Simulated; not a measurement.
## Nb_Al in AlN (P6_3mc), charge −1

How does the lattice of AlN (P6_3mc) respond to Nb_Al at charge −1, and which states lie at the filling edge? The model is a cell of 72 host atoms with 1 Al taken out and 1 Nb put in.

Program: an electronic-structure code. Level of theory: plane-wave PAW DFT, r2SCAN; relaxation and single points of a defect supercell at fixed charge in a uniform background. Results are calculated unless marked as measured.

### 1. The starting structure

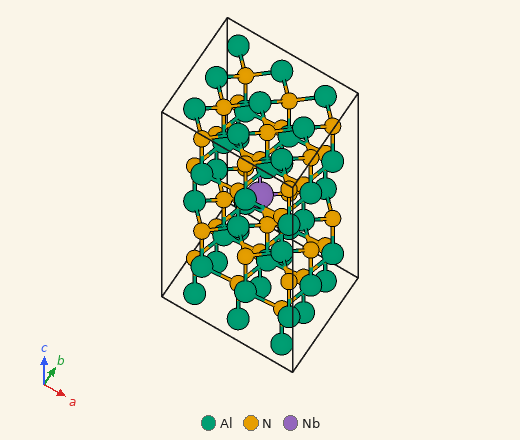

Start, viewed from a free direction; aluminium teal, nitrogen orange, niobium purple. Some periodic images of atoms are drawn too.

The cell holds 72 atoms: 35 Al, 36 N and 1 Nb. Its edges and angles: a = 9.320 Å, b = 9.320 Å, c = 9.956 Å, α = 90.0°, β = 90.0°, γ = 120.0°. It derives from AlN (space group P6_3mc). Nearest the centre at fractional (0.444, 0.556, 0.500): Nb34 at 0.00 Å, N11 at 1.89 Å, N43 at 1.89 Å, N35 at 1.89 Å, N40 at 1.90 Å, Al9 at 3.07 Å, Al13 at 3.07 Å, Al41 at 3.07 Å. The cell carries charge −1.

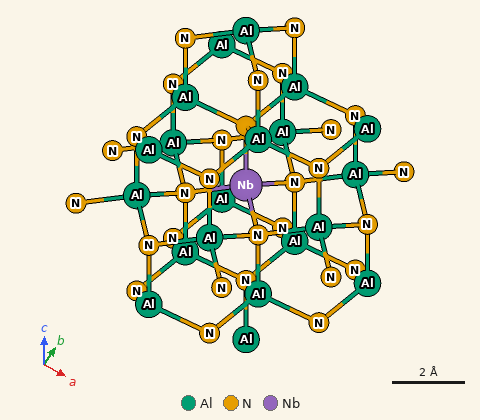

The atoms within 5 Å of the centre.

Structure file:

```xyz
72
Lattice="9.3196 0.0000 0.0000 -4.6598 8.0710 0.0000 0.0000 0.0000 9.9565" Properties=species:S:1:pos:R:3 pbc="T T T"
Al    1.5533    0.8968    2.4852
Al    0.0000    1.7936    4.9743
N     1.5533    0.8968    4.3848
N     0.0000    1.7936    1.8957
Al    1.5533    0.8968    7.4634
Al    0.0000    1.7936    9.9525
N     1.5533    0.8968    9.3631
N     0.0000    1.7936    6.8739
Al    0.0000    3.5871    2.4852
Al   -1.5533    4.4839    4.9743
N     0.0000    3.5871    4.3848
N    -1.5533    4.4839    1.8957
Al    0.0000    3.5871    7.4634
Al   -1.5533    4.4839    9.9525
N     0.0000    3.5871    9.3631
N    -1.5533    4.4839    6.8739
Al   -1.5533    6.2774    2.4852
Al   -3.1065    7.1742    4.9743
N    -1.5533    6.2774    4.3848
N    -3.1065    7.1742    1.8957
Al   -1.5533    6.2774    7.4634
Al   -3.1065    7.1742    9.9525
N    -1.5533    6.2774    9.3631
N    -3.1065    7.1742    6.8739
Al    4.6598    0.8968    2.4852
Al    3.1065    1.7936    4.9743
N     4.6598    0.8968    4.3848
N     3.1065    1.7936    1.8957
Al    4.6598    0.8968    7.4634
Al    3.1065    1.7936    9.9525
N     4.6598    0.8968    9.3631
N     3.1065    1.7936    6.8739
Al    3.1065    3.5871    2.4852
Nb    1.5533    4.4839    4.9743
N     3.1065    3.5871    4.3848
N     1.5533    4.4839    1.8957
Al    3.1065    3.5871    7.4634
Al    1.5533    4.4839    9.9525
N     3.1065    3.5871    9.3631
N     1.5533    4.4839    6.8739
Al    1.5533    6.2774    2.4852
Al    0.0000    7.1742    4.9743
N     1.5533    6.2774    4.3848
N     0.0000    7.1742    1.8957
Al    1.5533    6.2774    7.4634
Al    0.0000    7.1742    9.9525
N     1.5533    6.2774    9.3631
N     0.0000    7.1742    6.8739
Al    7.7663    0.8968    2.4852
Al    6.2130    1.7936    4.9743
N     7.7663    0.8968    4.3848
N     6.2130    1.7936    1.8957
Al    7.7663    0.8968    7.4634
Al    6.2130    1.7936    9.9525
N     7.7663    0.8968    9.3631
N     6.2130    1.7936    6.8739
Al    6.2130    3.5871    2.4852
Al    4.6598    4.4839    4.9743
N     6.2130    3.5871    4.3848
N     4.6598    4.4839    1.8957
Al    6.2130    3.5871    7.4634
Al    4.6598    4.4839    9.9525
N     6.2130    3.5871    9.3631
N     4.6598    4.4839    6.8739
Al    4.6598    6.2774    2.4852
Al    3.1065    7.1742    4.9743
N     4.6598    6.2774    4.3848
N     3.1065    7.1742    1.8957
Al    4.6598    6.2774    7.4634
Al    3.1065    7.1742    9.9525
N     4.6598    6.2774    9.3631
N     3.1065    7.1742    6.8739
```

The host's dielectric constants go in as inputs: (4.49, 4.49, 4.72) for the electrons alone, (8.15, 8.15, 9.65) with the ions, computed on the host (DFPT, PBEsol, on the r2SCAN cell), and a cell off the functional's own equilibrium shifts the ionic part.

The cell's shortest repeat is 9.3 Å.

The run is spin-polarised, with the moment locked to 3 μB.

### 2. Relaxation, r2SCAN

Each atom starts 0.05 Å or so off its site in a random direction: a symmetric start keeps its symmetry, and would miss off-centre moves and Jahn–Teller distortions. Forces are taken at one point at (¼, ¼, ¼). The cell holds 1 electron more than the neutral one, with a uniform background that keeps it neutral on the whole. The moment is locked at 3 μB to get this spin state; other moments, where tried, are runs of their own.

Contents of qm1_M3.relax/input.yaml:

```yaml
crystal:
  lattice:
    - [9.31956554, 9.0e-08, 0.0]
    - [-4.65978284, 8.07098046, 0.0]
    - [0.0, 0.0, 9.95647772]
  atoms:
    - { symbol: Al, position: [0.22222222, 0.11111111, 0.24960167] }
    - { symbol: Al, position: [0.11111111, 0.22222222, 0.49960167] }
    - { symbol: "N", position: [0.22222222, 0.11111111, 0.44039833] }
    - { symbol: "N", position: [0.11111111, 0.22222222, 0.19039833] }
    - { symbol: Al, position: [0.22222222, 0.11111111, 0.74960167] }
    - { symbol: Al, position: [0.11111111, 0.22222222, 0.99960167] }
    - { symbol: "N", position: [0.22222222, 0.11111111, 0.94039833] }
    - { symbol: "N", position: [0.11111111, 0.22222222, 0.69039833] }
    - { symbol: Al, position: [0.22222222, 0.44444444, 0.24960167] }
    - { symbol: Al, position: [0.11111111, 0.55555556, 0.49960167] }
    - { symbol: "N", position: [0.22222222, 0.44444444, 0.44039833] }
    - { symbol: "N", position: [0.11111111, 0.55555556, 0.19039833] }
    - { symbol: Al, position: [0.22222222, 0.44444444, 0.74960167] }
    - { symbol: Al, position: [0.11111111, 0.55555556, 0.99960167] }
    - { symbol: "N", position: [0.22222222, 0.44444444, 0.94039833] }
    - { symbol: "N", position: [0.11111111, 0.55555556, 0.69039833] }
    - { symbol: Al, position: [0.22222222, 0.77777778, 0.24960167] }
    - { symbol: Al, position: [0.11111111, 0.88888889, 0.49960167] }
    - { symbol: "N", position: [0.22222222, 0.77777778, 0.44039833] }
    - { symbol: "N", position: [0.11111111, 0.88888889, 0.19039833] }
    - { symbol: Al, position: [0.22222222, 0.77777778, 0.74960167] }
    - { symbol: Al, position: [0.11111111, 0.88888889, 0.99960167] }
    - { symbol: "N", position: [0.22222222, 0.77777778, 0.94039833] }
    - { symbol: "N", position: [0.11111111, 0.88888889, 0.69039833] }
    - { symbol: Al, position: [0.55555556, 0.11111111, 0.24960167] }
    - { symbol: Al, position: [0.44444444, 0.22222222, 0.49960167] }
    - { symbol: "N", position: [0.55555556, 0.11111111, 0.44039833] }
    - { symbol: "N", position: [0.44444444, 0.22222222, 0.19039833] }
    - { symbol: Al, position: [0.55555556, 0.11111111, 0.74960167] }
    - { symbol: Al, position: [0.44444444, 0.22222222, 0.99960167] }
    - { symbol: "N", position: [0.55555556, 0.11111111, 0.94039833] }
    - { symbol: "N", position: [0.44444444, 0.22222222, 0.69039833] }
    - { symbol: Al, position: [0.55555556, 0.44444444, 0.24960167] }
    - { symbol: Nb, position: [0.44444444, 0.55555556, 0.49960167], spin: 3.0 }
    - { symbol: "N", position: [0.55555556, 0.44444444, 0.44039833] }
    - { symbol: "N", position: [0.44444444, 0.55555556, 0.19039833] }
    - { symbol: Al, position: [0.55555556, 0.44444444, 0.74960167] }
    - { symbol: Al, position: [0.44444444, 0.55555556, 0.99960167] }
    - { symbol: "N", position: [0.55555556, 0.44444444, 0.94039833] }
    - { symbol: "N", position: [0.44444444, 0.55555556, 0.69039833] }
    - { symbol: Al, position: [0.55555556, 0.77777778, 0.24960167] }
    - { symbol: Al, position: [0.44444444, 0.88888889, 0.49960167] }
    - { symbol: "N", position: [0.55555556, 0.77777778, 0.44039833] }
    - { symbol: "N", position: [0.44444444, 0.88888889, 0.19039833] }
    - { symbol: Al, position: [0.55555556, 0.77777778, 0.74960167] }
    - { symbol: Al, position: [0.44444444, 0.88888889, 0.99960167] }
    - { symbol: "N", position: [0.55555556, 0.77777778, 0.94039833] }
    - { symbol: "N", position: [0.44444444, 0.88888889, 0.69039833] }
    - { symbol: Al, position: [0.88888889, 0.11111111, 0.24960167] }
    - { symbol: Al, position: [0.77777778, 0.22222222, 0.49960167] }
    - { symbol: "N", position: [0.88888889, 0.11111111, 0.44039833] }
    - { symbol: "N", position: [0.77777778, 0.22222222, 0.19039833] }
    - { symbol: Al, position: [0.88888889, 0.11111111, 0.74960167] }
    - { symbol: Al, position: [0.77777778, 0.22222222, 0.99960167] }
    - { symbol: "N", position: [0.88888889, 0.11111111, 0.94039833] }
    - { symbol: "N", position: [0.77777778, 0.22222222, 0.69039833] }
    - { symbol: Al, position: [0.88888889, 0.44444444, 0.24960167] }
    - { symbol: Al, position: [0.77777778, 0.55555556, 0.49960167] }
    - { symbol: "N", position: [0.88888889, 0.44444444, 0.44039833] }
    - { symbol: "N", position: [0.77777778, 0.55555556, 0.19039833] }
    - { symbol: Al, position: [0.88888889, 0.44444444, 0.74960167] }
    - { symbol: Al, position: [0.77777778, 0.55555556, 0.99960167] }
    - { symbol: "N", position: [0.88888889, 0.44444444, 0.94039833] }
    - { symbol: "N", position: [0.77777778, 0.55555556, 0.69039833] }
    - { symbol: Al, position: [0.88888889, 0.77777778, 0.24960167] }
    - { symbol: Al, position: [0.77777778, 0.88888889, 0.49960167] }
    - { symbol: "N", position: [0.88888889, 0.77777778, 0.44039833] }
    - { symbol: "N", position: [0.77777778, 0.88888889, 0.19039833] }
    - { symbol: Al, position: [0.88888889, 0.77777778, 0.74960167] }
    - { symbol: Al, position: [0.77777778, 0.88888889, 0.99960167] }
    - { symbol: "N", position: [0.88888889, 0.77777778, 0.94039833] }
    - { symbol: "N", position: [0.77777778, 0.88888889, 0.69039833] }
  host:
    repeats: [3, 3, 2]
    atoms:
      - { symbol: Al, position: [0.66666667, 0.33333333, 0.49920333] }
      - { symbol: Al, position: [0.33333333, 0.66666667, 0.99920333] }
      - { symbol: "N", position: [0.66666667, 0.33333333, 0.88079667] }
      - { symbol: "N", position: [0.33333333, 0.66666667, 0.38079667] }
total_charge: -1
basis:
  ecutwfc: 500
  xc_grid: 2
hamiltonian:
  xc: r2scan
  pseudopotentials: { kind: paw, paw: { folder: soft_1 } }
kpoints:
  mp_grid: { grid: [1, 1, 1], shift: [0.25, 0.25, 0.25] }
magnetization:
  spin_polarized: true
  initial_magnetization: 3
  spin_locking: { lock_magnetization: hard }
scf:
  occupations: { method: fixed }
  max_iter: 60
output:
  forces: true
  charged_corrections:
    epsilon: [4.49, 4.49, 4.72]
    static_epsilon: [8.15, 8.15, 9.65]
    defect_position: [0.444444, 0.555556, 0.499602]
relax:
  f_tol: 0.02
  max_steps: 80
  random_displacement: { amplitude: 0.05, seed: 2957 }
checkpoint:
  write: "../qm1_M3.relax.run"
  compress: false
  write_wavefunctions: true
  write_every: 100000
```

Run with:

```bash
dft run input.yaml --threads 4 --pin off --max-ram 15073MiB --backend cpu --events-out ev --progress --plain --runs-dir out
```

Numbers of over 12 decimals in the logs are rounded to 6 here.

The log of the run:

```text
[... repeated set-up lines and file paths are left out, and long positions are rounded to six places ...]
Warning: This run holds its total moment fixed (magnetization.spin_locking.lock_magnetization: hard) and mixes its density by anderson or broyden (scf.mixing.algorithm, typed or taken by auto). [...]
Engine: dft, x86_64-unknown-linux-gnu
Pseudopotentials: kind: paw
Pseudopotential: Al, paw, valence charge 3, recommended cutoff 500 eV (meta_gga), soft_1/Al.paw
Pseudopotential: N, paw, valence charge 5, recommended cutoff 500 eV (meta_gga), soft_1/N.paw
Pseudopotential: Nb, paw, valence charge 13, recommended cutoff 500 eV (meta_gga), soft_1/Nb.paw
Functional definition: r2SCAN
  parameter k0 = 0.174
  parameter k1 = 0.065
  parameter a1 = 4.9479
  exchange = r2scan_x(k0 = k0, k1 = k1, a1 = a1)
  correlation = r2scan_c
Crystal: 72 atoms, lattice volume = 748.907 Å³
Basis set: ecut = 500 eV, 18913 PW (Γ), exchange–correlation on 144×144×150 points (8 copies of the dense FFT grid, shifted against one another)
Bands: 223, of which v1, the nominal top of the filled ones, is band 150 counted from 1 (149 counted from 0)
Symmetry: 1 space group operations
k-points: 1
Non-local potential: Al, projectors of the file, l = 0: 2, l = 1: 2, l = 2: 1
Non-local potential: N, projectors of the file, l = 0: 2, l = 1: 2, l = 2: 1
Non-local potential: Nb, projectors of the file, l = 0: 3, l = 1: 2, l = 2: 2, l = 3: 1
PAW form: soft (Blöchl's): semilocal exchange-correlation on the pseudo side does not see the compensation charge
PAW frozen core: Al, regenerated for the run's functional (the file was generated under x = pbe(κ = 0.804, μ = 0.219515), c = pbe(β = 0.066725))
PAW frozen core: N, regenerated for the run's functional (the file was generated under x = pbe(κ = 0.804, μ = 0.219515), c = pbe(β = 0.066725))
PAW frozen core: Nb, regenerated for the run's functional (the file was generated under x = pbe(κ = 0.804, μ = 0.219515), c = pbe(β = 0.066725))
PAW one-centre angular grid: Al, 302 points (default); XC on 160 Gauss nodes
PAW one-centre angular grid: N, 302 points (default); XC on 160 Gauss nodes
PAW one-centre angular grid: Nb, 590 points (default); XC on 160 Gauss nodes
Initial density: superposition of atomic densities (chi_scale 0.1, normalization cell, long waves kept (reshape's long-wave potential 0.26 eV rms))
Starting moments: Σ|m| = 3 μB on 1 of 72 sites
Initial wavefunctions: pseudopotential atomic-orbital guess
Functional: x = r2scan, c = r2scan; τ floored in thin density (d = 2e-4 eV/Å³)
SCF iter   1: F=—  HF=-37463.278225 eV  |F-HF|=—  |Δ(HF+E_count)|=         —  Δρ=6.70e-2 (↑6.57e-2 ↓6.70e-2)  dr2=1.65e2  dr2_τ=4.90e0  dr2_m=9.79e-1  M=3.000 μB ∫|m|=3.082 μB  β_m=1.20  ethr=3.10e-3  ⟨swp⟩=4.0  Hψ=1435  notcnv=0  defer=139
preconditioner: auto → Resta (q_TF=auto, 2.341 Å⁻¹)  ε∞=3.4  [insulator: Δε(μ)=0.146 eV  Ē_g=14.998 eV  n_scr=162 (ndim 8)  ℏωp=23.1 eV  f_vac=0.000  ε∞_Penn≈3.4]
spin=Collinear: Resta preconditioning applied to the charge; magnetization (m = ρ↑ − ρ↓) channel mixes plain (no charge-response kernel on spin).
SCF iter   2: F=—  HF=-37432.561406 eV  |F-HF|=—  |Δ(HF+E_count)|=    3.07e1  Δρ=3.46e-2 (↑3.43e-2 ↓3.46e-2)  dr2=4.64e1  dr2_τ=3.64e-1  dr2_m=1.49e-2  M=3.000 μB ∫|m|=3.126 μB  β_m=1.20  ethr=3.10e-3  ⟨swp⟩=3.0  Hψ=780  notcnv=0  defer=141  κ⁻¹=1.0e0(r=1)
SCF iter   3: F=—  HF=-37427.982701 eV  |F-HF|=—  |Δ(HF+E_count)|=    4.58e0  Δρ=1.75e-2 (↑1.75e-2 ↓1.74e-2)  dr2=5.68e0  dr2_τ=6.39e-2  dr2_m=1.79e-2  M=3.000 μB ∫|m|=3.142 μB  β_m=1.20  ethr=3.10e-3  ⟨swp⟩=3.5  Hψ=867  notcnv=0  defer=138  κ⁻¹=6.8e-2(r=2)
SCF iter   4: F=—  HF=-37428.644115 eV  |F-HF|=—  |Δ(HF+E_count)|=   6.61e-1  Δρ=1.19e-2 (↑1.19e-2 ↓1.19e-2)  dr2=2.15e0  dr2_τ=3.08e-2  dr2_m=8.17e-4  M=3.000 μB ∫|m|=3.154 μB  β_m=1.20  ethr=1.90e-3  ⟨swp⟩=2.0  Hψ=390  notcnv=0  defer=140  κ⁻¹=6.1e-3(r=3)
[...]
Magnetization: 3.0000 μB (151.0000 up, 148.0000 down)
Absolute magnetization: 3.1433 μB (∫|ρ↑−ρ↓|, with the PAW one-centre terms)
Spin contamination: 0.0109 ħ² per cell (⟨S²⟩ above its minimum at these occupations)
Per-site moments (μB) at R_I (Å): [(7.570187947013177e-6, 0.775551), (0.0021502, 0.759468), (0.00103664, 0.777010), [... 69 left out ...]
Free energy (F): -37433.898978 eV
Harris-Foulkes:  -37433.898978 eV  (|F-HF|=4.85e-9)
Internal energy: -37433.898978 eV  (E = F + TS)
E sigma→0 (E₀):  -37433.898978 eV
Fermi energy:    10.803352 (↑ 10.803352, ↓ 7.070608) eV
--- Per-component energies (eV) ---
  E_band       = 299.353742
  E_kinetic    = 6059.601977
  E_local      = -8802.881367  (includes V_loc(G=0)·N_el)
  E_nonlocal   = 1663.123655
  E_hartree    = 3300.275970
  E_xc         = -3605.033930
  E_vxc        = -4454.205039  (∫ρ·V_xc dr)
  E_paw        = -24407.886532  (= ΣΔE_a)
  E_vpaw       = -1006.935080  (= ΣTr[D̂ρ^β])
  E_aug_tail   = 0.000356  (compensation charges beyond the density's cutoff)
  E_vtau       = 240.097547  (kinetic-family band-sum trace: ∫τ·v_τ [+ j·A + Jᵃ·Aᵃ] dr)
  E_ewald      = -11637.738560
  E_core_change = -3.360547  (= ΣΔE_core)
  E_smearing   = -0.000000  (= −TS)
  E_closure    = 0.000000  (closes the sum)
  E_deformation_potential = -17.536493  (in the stress; not in F)
  Σ components = -37433.898978   (vs F -37433.898978, Δ=0.00e0)
--- Forces (eV/Å), atoms counted from 1 ---
  atom   1  Al    -0.00028319     0.00118968     0.00089867
  atom   2  Al     0.00251571     0.00247918     0.00100305
  [... 6 atoms left out ...]
  atom   9  Al     0.00193243     0.00237033     0.00623885
  [... 1 atom left out ...]
  atom  11  N     -0.00243441    -0.00030642    -0.00361778
  [... 1 atom left out ...]
  atom  13  Al    -0.00177653    -0.00216249     0.00124073
  [... 20 atoms left out ...]
  atom  34  Nb     0.00406628    -0.00128195     0.00468909
  atom  35  N     -0.00500248     0.00561629     0.00163935
  [... 1 atom left out ...]
  atom  37  Al     0.00223627    -0.00168401     0.00186622
  [... 2 atoms left out ...]
  atom  40  N     -0.00017600     0.00247439    -0.00269035
  atom  41  Al    -0.00134577    -0.00287963     0.00066843
  [... 1 atom left out ...]
  atom  43  N      0.00175382    -0.00672151     0.00396157
  [... 1 atom left out ...]
  atom  45  Al    -0.00206699     0.00359232     0.00701116
  [... 27 atoms left out ...]
  max |Σ_I F_I| component: 1.32e-2 eV/Å
--- Charged-cell corrections in eV (Makov–Payne, q = -1.000 e, ε = [8.150, 8.150, 9.650]) ---
  F (periodic)     = -37433.898978  (uncorrected; the corrections below are reported, never added to it)
  E_corr1          = +0.262777  (monopole, q²α_M/2ε̄L, of the cell on which ε is isotropic)
  F Makov-Payne    = -37433.636200  (F + E_corr1; no measured alignment; for a localised charge, not one spread in a band: unchecked)
  no potential alignment in this run, which stands beside a crystal: run the host's input off dft write-host-input, and read the two finished runs by dft place-levels (neither reads a slab, a wire or a sheet, whose cell leaves a vacuum)
--- Band table (eV) ---
  k-point 0 ↑: bands = ["-46.5486", "-22.2781", "-22.2440", "-22.1426", [... 215 left out ...] "18.1164", "18.2089", "18.2909", "18.3526"]
  k-point 0 ↓: bands = ["-45.2581", "-20.9635", "-20.8617", "-20.3046", [... 215 left out ...] "18.2331", "18.3093", "18.3371", "18.4888"]
--- Relaxed structure (8 steps of the walk, 7 accepted, 0 SCFs on fresh bases) ---
  F+E_penalty+E_count = -37433.89897792 eV   max|allowed force component| = 9.493e-3 eV/Å
  atoms:
    - { symbol: Al, position: [0.222279, 0.111196, 0.250065] }
    - { symbol: Al, position: [0.107083, 0.220633, 0.499750] }
    [... 6 atoms left out ...]
    - { symbol: Al, position: [0.219047, 0.443114, 0.250332] }
    [... 1 atom left out ...]
    - { symbol: N, position: [0.201400, 0.434290, 0.436026] }
    [... 1 atom left out ...]
    - { symbol: Al, position: [0.219072, 0.443259, 0.754146] }
    [... 20 atoms left out ...]
    - { symbol: Nb, position: [0.464838, 0.566820, 0.500450] }
    - { symbol: N, position: [0.563969, 0.425157, 0.427531] }
    [... 1 atom left out ...]
    - { symbol: Al, position: [0.557410, 0.446434, 0.752402] }
    [... 2 atoms left out ...]
    - { symbol: N, position: [0.441013, 0.554106, 0.715038] }
    - { symbol: Al, position: [0.557249, 0.783600, 0.243319] }
    [... 1 atom left out ...]
    - { symbol: N, position: [0.564363, 0.807219, 0.427599] }
    [... 1 atom left out ...]
    - { symbol: Al, position: [0.557545, 0.778590, 0.752501] }
    [... 27 atoms left out ...]
[key lines of the parts left out:]
SCF converged after 2 iterations
```

The job ended after 1.8 min (4 threads of Intel Xeon 6975P-C (Granite Rapids), shared host; peak memory 2.8 GiB).

(Part 1 of 2 ends here.)

[Logs are printed without paths, hosts, clocks, repeated set-up lines and the standing remarks that a program may print on its own settings, such as how far it seeks lower states.]

[Hosts, paths, dates, database ids (printed as entryN), source tags and the programs' standing remarks are cut or masked in the printed files.]

[A defect's name tells the site on which it was built; relaxed atoms can leave that site.]

[For some hosts the program warned that the k-mesh of the response run may be too coarse for force constants and the static dielectric constant; such warnings are not shown here.]
